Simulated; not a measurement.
# Heat capacity of Be₂C from its phonons

Be₂C (space group Fm3̄m, No. 225), with a = 4.268 Å. The phonons behind the curve were computed with LDA by linear response on a 4 × 4 × 4 mesh of wavevectors (a plane-wave cutoff of 420 eV and 12 × 12 × 12 k-points), at the computed lattice constants.

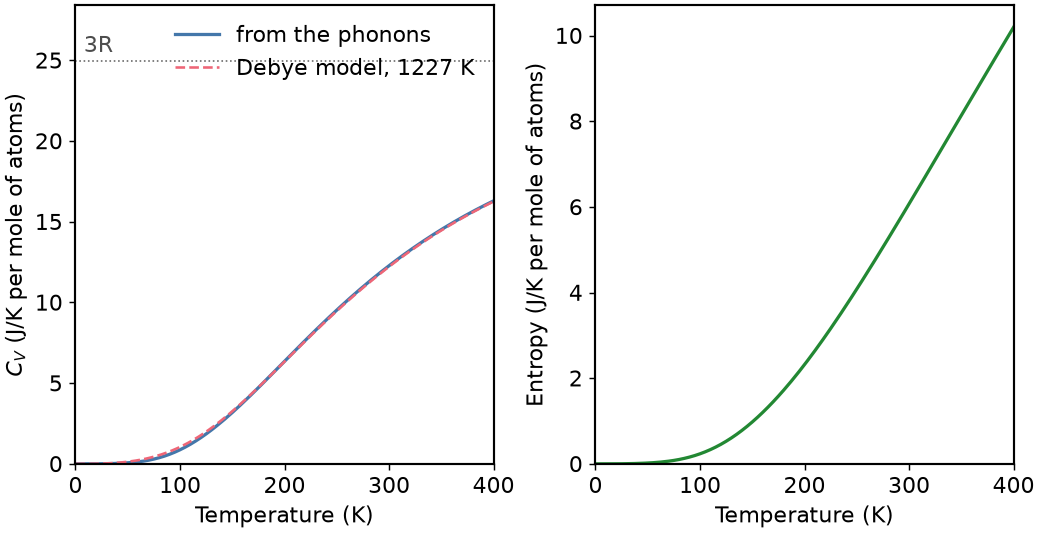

At 300 K the heat capacity is 12.3 J/K per mole of atoms, 49 % of the classical 3R = 24.9. Half of 3R is reached at 304 K. The highest phonon frequency is 990 cm⁻¹, which corresponds to 1424 K: far below that temperature the stiffest modes are hardly excited. The dashed line is a Debye model with 1227 K, taken from the second moment of the spectrum. It departs most near 95 K, where it is 0.2 J/K higher than the sum over the computed modes. The vibrational entropy at 300 K is 6.1 J/K per mole of atoms. The calculation is harmonic and at constant volume, so a measured heat capacity at constant pressure lies somewhat higher at high temperature.

Measured cost: 59 s on 4 threads of Arm Neoverse V1, shared host (DFPT phonons, LDA, Be2C, 3 atoms, k-mesh 12×12×12, cutoff 420 eV, q-mesh 4×4×4).
